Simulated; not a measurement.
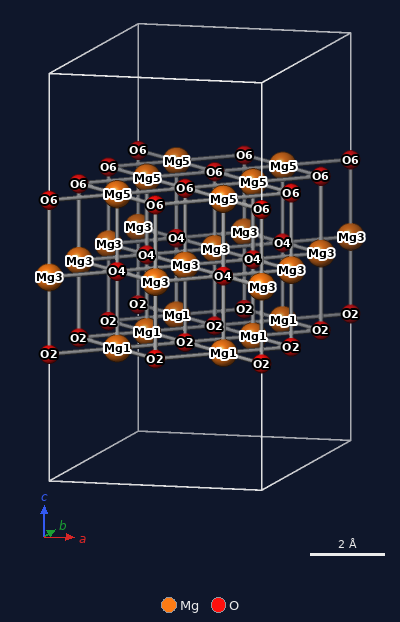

Fig. 1: The input geometry (ball-and-stick view of the 2 × 3 repeat of the cell, with the vacuum cut short, seen slightly off an axis; atoms are numbered from 1 in the order of the input). An atom can appear more than once, as a periodic image. Near neighbours in the periodic cell (some may lie outside the picture): Mg has 5 O at 2.13 Å; O has 5 Mg at 2.13 Å; Mg has 6 O at 2.13 Å; O has 6 Mg at 2.13 Å.

**MgO: geometry relaxation (part 1 of 2)**

- system: MgO (slab, 6 atoms in the cell)
- method: DFT PBE, scalar-relativistic, plane waves, PAW, PAW set soft_1, no spin polarisation

The structure derives from an entry of the Crystallography Open Database. The input holds or restrains some coordinates. Forces given for the steps count only the free coordinates. Figures and captions count atoms from 1; the log counts them from 0 in places.

### What the program printed
```
Engine: dft, aarch64-unknown-linux-gnu
Pseudopotentials: kind: paw
Pseudopotential: Mg, paw, valence charge 10, recommended cutoff 420 eV (normal), [file]
Pseudopotential: O, paw, valence charge 6, recommended cutoff 420 eV (normal), [file]
Functional definition: PBE
  parameter kappa = 0.804
  parameter beta = 0.06672455060314922
  exchange = pbe_x(kappa = kappa, mu = beta*pi^2/3)
  correlation = pbe_c(beta = beta)
Crystal: 6 atoms, lattice volume = 165.235 Å³
Basis set: ecut = 420 eV, 3173 PW (Γ), exchange–correlation on 48×48×250 points (8 copies of the dense FFT grid, shifted against one another)
Bands: 30, of which v1, the nominal top of the filled ones, is band 24 counted from 1 (23 counted from 0)
Symmetry: 8 space group operations
k-points: 15 of 81
Non-local potential: Mg, projectors of the file, l = 0: 3, l = 1: 2, l = 2: 1
Non-local potential: O, projectors of the file, l = 0: 2, l = 1: 2, l = 2: 1
PAW form: soft (Blöchl's): semilocal exchange-correlation on the pseudo side does not see the compensation charge
PAW one-centre angular grid: Mg, 110 points (default); XC on 64 Gauss nodes
PAW one-centre angular grid: O, 110 points (default); XC on 64 Gauss nodes
Initial density: superposition of atomic densities (neutral atoms: chi_scale 0, normalization atom)
Initial wavefunctions: pseudopotential atomic-orbital guess
Functional: x = pbe(κ = 0.804, μ = 0.2195149727645171), c = pbe(β = 0.06672455060314922)
SCF iter   1: F=—  HF=-7487.517100 eV  |F-HF|=—  |Δ(HF+E_count)|=         —  Δρ=1.03e-1  dr2=2.07e1  ethr=3.10e-3  p=0.000 e·Å  D=4.66e-14 V/Å  ΔV_dip=-0.00 eV  dr2_dipole=1.49e-13  V_vac-E_F(+/−)=9.23/9.23 eV  ⟨swp⟩=8.8  Hψ=2397  notcnv=0
efield: sawtooth ramp at fractional position 0.9800 (placed from the atoms, in the widest stretch of the axis that holds none; the zero of the levels goes with the place), width 0.0400; the density the first Hamiltonian is built on has a dipole p = 0.000 e·Å; the dipole correction subtracts the counter field D = 4.66e-14 V/Å, which shifts the + side's vacuum level by -0.00 eV against the − side's; the planar-averaged density in the ramp window peaks in size at 1.4e-5 e/Å³
preconditioner: auto → Resta (q_TF=auto, 2.220 Å⁻¹)  ε∞=1.8  [insulator: Δε(μ)=6.604 eV  Ē_g=16.125 eV  σ=0.050 eV  W_gap=1.00  n_scr=32 (ndim 8)  ℏωp=14.2 eV  f_vac=0.555  D(μ)=0.00/eV (n_scr^D=0)  ε∞_Penn≈1.8  vacuum switching on, ρ_ref=1.9e-2 e/Å³]
SCF iter   2: F=—  HF=-7481.919528 eV  |F-HF|=—  |Δ(HF+E_count)|=    5.60e0  Δρ=5.34e-2  dr2=2.12e0  ethr=3.10e-3  p=-0.000 e·Å  D=-3.84e-6 V/Å  ΔV_dip=0.00 eV  dr2_dipole=1.12e-12  V_vac-E_F(+/−)=4.26/4.26 eV  ⟨swp⟩=4.0  Hψ=1057  notcnv=0  defer=20
SCF iter   3: F=—  HF=-7481.448190 eV  |F-HF|=—  |Δ(HF+E_count)|=   4.71e-1  Δρ=1.61e-2  dr2=3.72e-1  ethr=3.10e-3  p=-0.000 e·Å  D=-1.57e-6 V/Å  ΔV_dip=0.00 eV  dr2_dipole=3.73e-11  V_vac-E_F(+/−)=4.38/4.38 eV  ⟨swp⟩=2.2  Hψ=735  notcnv=0  defer=20
SCF iter   4: F=—  HF=-7481.423563 eV  |F-HF|=—  |Δ(HF+E_count)|=   2.46e-2  Δρ=9.56e-3  dr2=1.18e-1  ethr=7.75e-4  p=0.000 e·Å  D=4.07e-6 V/Å  ΔV_dip=-0.00 eV  dr2_dipole=1.21e-10  V_vac-E_F(+/−)=3.27/3.27 eV  ⟨swp⟩=4.3  Hψ=898  notcnv=0  defer=18
SCF iter   5: F=—  HF=-7481.397753 eV  |F-HF|=—  |Δ(HF+E_count)|=   2.58e-2  Δρ=1.43e-3  dr2=5.25e-3  ethr=2.46e-4  p=0.000 e·Å  D=2.29e-6 V/Å  ΔV_dip=-0.00 eV  dr2_dipole=6.71e-11  V_vac-E_F(+/−)=3.21/3.21 eV  ⟨swp⟩=3.1  Hψ=733  notcnv=0  defer=17
SCF iter   6: F=—  HF=-7481.398332 eV  |F-HF|=—  |Δ(HF+E_count)|=   5.79e-4  Δρ=8.59e-4  dr2=3.80e-3  ethr=1.09e-5  p=-0.000 e·Å  D=-5.90e-6 V/Å  ΔV_dip=0.00 eV  dr2_dipole=1.33e-10  V_vac-E_F(+/−)=3.43/3.43 eV  ⟨swp⟩=3.3  Hψ=813  notcnv=0  defer=17
SCF iter   7: F=—  HF=-7481.397538 eV  |F-HF|=—  |Δ(HF+E_count)|=   7.94e-4  Δρ=3.84e-4  dr2=6.91e-4  ethr=7.91e-6  p=-0.000 e·Å  D=-1.96e-6 V/Å  ΔV_dip=0.00 eV  dr2_dipole=1.72e-11  V_vac-E_F(+/−)=3.36/3.36 eV  ⟨swp⟩=2.0  Hψ=497  notcnv=0  defer=17
SCF iter   8: F=—  HF=-7481.397379 eV  |F-HF|=—  |Δ(HF+E_count)|=   1.60e-4  Δρ=1.25e-4  dr2=8.44e-5  ethr=1.44e-6  p=-0.000 e·Å  D=-8.32e-7 V/Å  ΔV_dip=0.00 eV  dr2_dipole=2.42e-12  V_vac-E_F(+/−)=3.33/3.33 eV  ⟨swp⟩=1.9  Hψ=497  notcnv=0  defer=17
SCF iter   9: F=-7481.397355 eV  HF=-7481.397356 eV  |F-HF|=1.44e-6  |Δ(HF+E_count)|=   2.25e-5  Δρ=1.78e-5  dr2=1.87e-6  ethr=4.69e-8  p=-0.000 e·Å  D=-7.77e-8 V/Å  ΔV_dip=0.00 eV  dr2_dipole=1.55e-13  V_vac-E_F(+/−)=3.31/3.31 eV  ⟨swp⟩=14.9  Hψ=2780  notcnv=0
SCF 1 converged in 9 iterations: F = -7481.397355 eV  dr2 = 1.87e-6
  greatest PAW one-centre occupation: 1.000 electrons in one spin orbital (limit 2), on the Mg atom at site 2 (counted from 0), in its partial waves of l = 0
relax step   1: F+E_penalty+E_count = -7481.39735485 eV  Δ(F+E_penalty+E_count) = +0.000e0 eV  max|allowed force component| = 4.396e-1 eV/Å  Δτ_max = 0.0000 Å  (9 SCF iters, dr2 threshold 2.25e-5 eV, accepted)
Initial density: handed on by an earlier stage of this run
Initial wavefunctions: those handed on with the density
iter 1 solved again at ethr=1.88e-5 eV; its pass at ethr=3.10e-3 eV (dr2=9.01e-3 eV) is discarded
SCF iter   1: F=—  HF=-7481.411254 eV  |F-HF|=—  |Δ(HF+E_count)|=         —  Δρ=1.15e-3  dr2=9.65e-3  ethr=1.88e-5  p=-0.000 e·Å  D=-1.33e-7 V/Å  ΔV_dip=0.00 eV  dr2_dipole=1.04e-3  V_vac-E_F(+/−)=3.30/3.30 eV  ⟨swp⟩=2.0  Hψ=1456  notcnv=0  defer=17
efield: sawtooth ramp at fractional position 0.9800 (handed on by an earlier solve), width 0.0400; the density the first Hamiltonian is built on has a dipole p = -0.000 e·Å; the dipole correction subtracts the counter field D = -1.33e-7 V/Å, which shifts the + side's vacuum level by +0.00 eV against the − side's; the planar-averaged density in the ramp window peaks in size at 1.6e-5 e/Å³
preconditioner: auto → Resta (q_TF=auto, 2.220 Å⁻¹)  ε∞=2.3  [insulator: Δε(μ)=3.225 eV  Ē_g=12.634 eV  σ=0.050 eV  W_gap=1.00  n_scr=32 (ndim 8)  ℏωp=14.2 eV  f_vac=0.597  D(μ)=0.00/eV (n_scr^D=0)  ε∞_Penn≈2.3  vacuum switching on, ρ_ref=1.2e-2 e/Å³]
SCF iter   2: F=—  HF=-7481.408143 eV  |F-HF|=—  |Δ(HF+E_count)|=   3.11e-3  Δρ=4.73e-4  dr2=8.83e-4  ethr=1.88e-5  p=-0.011 e·Å  D=-1.17e-2 V/Å  ΔV_dip=0.21 eV  dr2_dipole=6.88e-5  V_vac-E_F(+/−)=3.49/3.28 eV  ⟨swp⟩=2.3  Hψ=641  notcnv=0  defer=17
SCF iter   3: F=—  HF=-7481.407868 eV  |F-HF|=—  |Δ(HF+E_count)|=   2.75e-4  Δρ=2.11e-4  dr2=6.32e-5  ethr=1.84e-6  p=-0.014 e·Å  D=-1.59e-2 V/Å  ΔV_dip=0.29 eV  dr2_dipole=5.77e-7  V_vac-E_F(+/−)=3.56/3.27 eV  ⟨swp⟩=2.0  Hψ=604  notcnv=0  defer=17
SCF iter   4: F=-7481.407860 eV  HF=-7481.407860 eV  |F-HF|=2.14e-7  |Δ(HF+E_count)|=   8.31e-6  Δρ=9.27e-5  dr2=1.01e-5  ethr=2.52e-8  p=-0.015 e·Å  D=-1.62e-2 V/Å  ΔV_dip=0.30 eV  dr2_dipole=1.18e-7  V_vac-E_F(+/−)=3.57/3.27 eV  ⟨swp⟩=13.9  Hψ=2396  notcnv=0
SCF 2 converged in 4 iterations: F = -7481.407860 eV  dr2 = 1.01e-5
relax step   2: F+E_penalty+E_count = -7481.40785969 eV  Δ(F+E_penalty+E_count) = -1.050e-2 eV  max|allowed force component| = 9.487e-2 eV/Å  Δτ_max = 0.0235 Å  (4 SCF iters, dr2 threshold 1.21e-5 eV, accepted)
SCF iter   1: F=—  HF=-7481.408319 eV  |F-HF|=—  |Δ(HF+E_count)|=         —  Δρ=2.06e-4  dr2=3.36e-4  ethr=2.97e-6  p=-0.015 e·Å  D=-1.62e-2 V/Å  ΔV_dip=0.30 eV  dr2_dipole=1.37e-4  V_vac-E_F(+/−)=3.57/3.27 eV  ⟨swp⟩=2.0  Hψ=887  notcnv=0  defer=13
efield: sawtooth ramp at fractional position 0.9800 (handed on by an earlier solve), width 0.0400; the density the first Hamiltonian is built on has a dipole p = -0.015 e·Å; the dipole correction subtracts the counter field D = -1.62e-2 V/Å, which shifts the + side's vacuum level by +0.30 eV against the − side's; the planar-averaged density in the ramp window peaks in size at 1.6e-5 e/Å³
preconditioner: auto → Resta (q_TF=auto, 2.220 Å⁻¹)  ε∞=2.2  [insulator: Δε(μ)=3.273 eV  Ē_g=12.708 eV  σ=0.050 eV  W_gap=1.00  n_scr=32 (ndim 8)  ℏωp=14.2 eV  f_vac=0.596  D(μ)=0.00/eV (n_scr^D=0)  ε∞_Penn≈2.2  vacuum switching on, ρ_ref=1.2e-2 e/Å³]
SCF iter   2: F=—  HF=-7481.408187 eV  |F-HF|=—  |Δ(HF+E_count)|=   1.32e-4  Δρ=9.64e-5  dr2=2.43e-5  ethr=7.00e-7  p=-0.019 e·Å  D=-2.03e-2 V/Å  ΔV_dip=0.37 eV  dr2_dipole=7.45e-6  V_vac-E_F(+/−)=3.61/3.24 eV  ⟨swp⟩=2.0  Hψ=694  notcnv=0  defer=13
SCF iter   3: F=—  HF=-7481.408218 eV  |F-HF|=—  |Δ(HF+E_count)|=   3.09e-5  Δρ=4.94e-5  dr2=3.15e-6  ethr=5.05e-8  p=-0.020 e·Å  D=-2.15e-2 V/Å  ΔV_dip=0.39 eV  dr2_dipole=3.27e-8  V_vac-E_F(+/−)=3.63/3.24 eV  ⟨swp⟩=2.0  Hψ=640  notcnv=0  defer=13
SCF iter   4: F=—  HF=-7481.408218 eV  |F-HF|=—  |Δ(HF+E_count)|=   4.35e-8  Δρ=2.49e-5  dr2=7.31e-7  ethr=6.56e-9  p=-0.020 e·Å  D=-2.16e-2 V/Å  ΔV_dip=0.39 eV  dr2_dipole=5.92e-9  V_vac-E_F(+/−)=3.63/3.24 eV  ⟨swp⟩=2.0  Hψ=598  notcnv=0  defer=13
SCF iter   5: F=-7481.408218 eV  HF=-7481.408218 eV  |F-HF|=4.52e-8  |Δ(HF+E_count)|=   2.33e-7  Δρ=7.96e-6  dr2=8.41e-8  ethr=2.08e-10  p=-0.020 e·Å  D=-2.17e-2 V/Å  ΔV_dip=0.40 eV  dr2_dipole=1.18e-10  V_vac-E_F(+/−)=3.63/3.24 eV  ⟨swp⟩=9.8  Hψ=2277  notcnv=0
SCF 3 converged in 5 iterations: F = -7481.408218 eV  dr2 = 8.41e-8
relax step   3: F+E_penalty+E_count = -7481.40821840 eV  Δ(F+E_penalty+E_count) = -3.587e-4 eV  max|allowed force component| = 2.605e-2 eV/Å  Δτ_max = 0.0028 Å  (5 SCF iters, accepted)
```

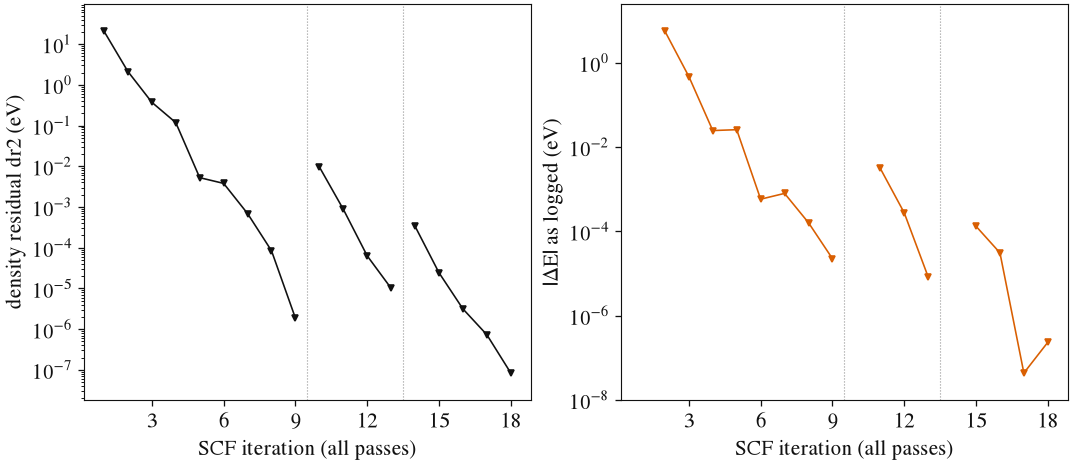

Fig. 2: Convergence of the self-consistent field: density residual dr2 and size of the energy change against the SCF iteration. The dotted lines part the SCF passes of the relaxation: geometry steps, rejected trials and re-solves on a re-selected basis. The passes take 9, 4 and 5 iterations.

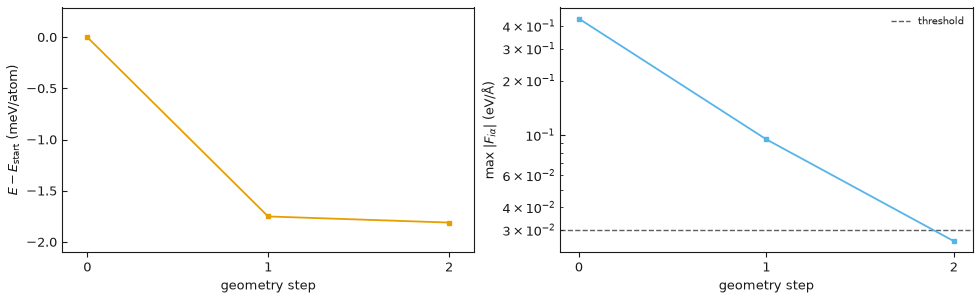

Fig. 3: Progress of the restrained relaxation, step by step (the first geometry is step 0 here and step 1 in the log).

Run time: a run of the PBE relaxation behind this (6 atoms in its input) took 10 s on 2 threads of Intel Xeon Platinum 8259CL (Skylake/Cascade Lake), with a peak memory of 0.46 GiB. Launch command: `dft run input.yaml --threads 2 --pin off --max-ram 6144MiB --backend cpu --events-out ev --progress --plain --runs-dir out`. The host was shared, and the program was a development build.
